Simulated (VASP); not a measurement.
# Electron bands of CsAuBr₃, by element

CsAuBr₃ in the tetragonal space group I4/mmm, a = 7.759 Å and c = 11.308 Å. Computed with r²SCAN in VASP (3 × 3 × 3 k-points). The size of the dots shows how much of each state lies on each element, as shares of the weight projected on atoms.

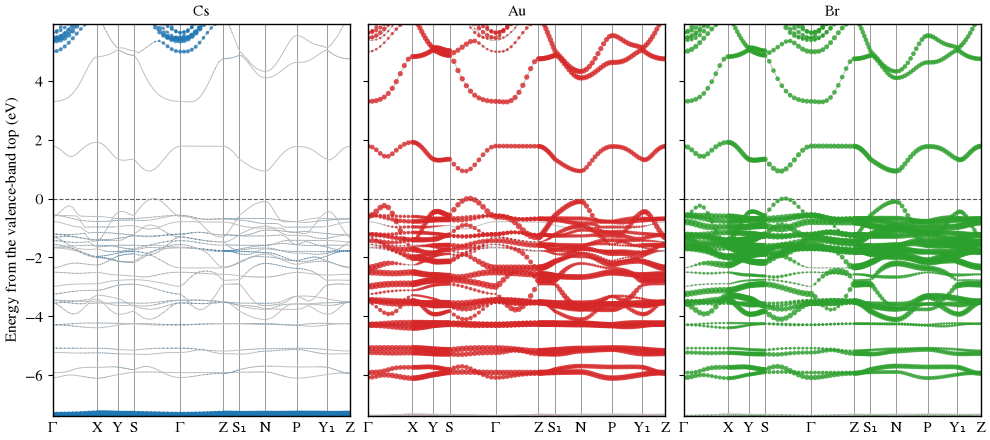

At the valence-band top, between S and Γ (about 45 % of the way from S), 61 % of the weight lies on Au and 39 % on Br. At the conduction-band bottom, at N, 57 % of the weight lies on Br and 43 % on Au. On the lines shown, the highest filled state is between S and Γ (about 45 % of the way from S), the lowest empty one at N. That makes an indirect gap of 0.93 eV. Vertical transitions start at 0.95 eV, between S and Γ (about 36 % of the way from S). Another minimum, between S and Γ (about 36 % of the way from S), lies only 1 meV higher. The run leaves out spin–orbit coupling, which for Au splits and shifts bands noticeably.

The run (VASP, SCF and bands, r2SCAN, CsAuBr3, 10 atoms, k-mesh 3×3×3, cutoff 400 eV) took 7.8 min on 8 MPI ranks of Intel Xeon 6975P-C (Granite Rapids), shared host.
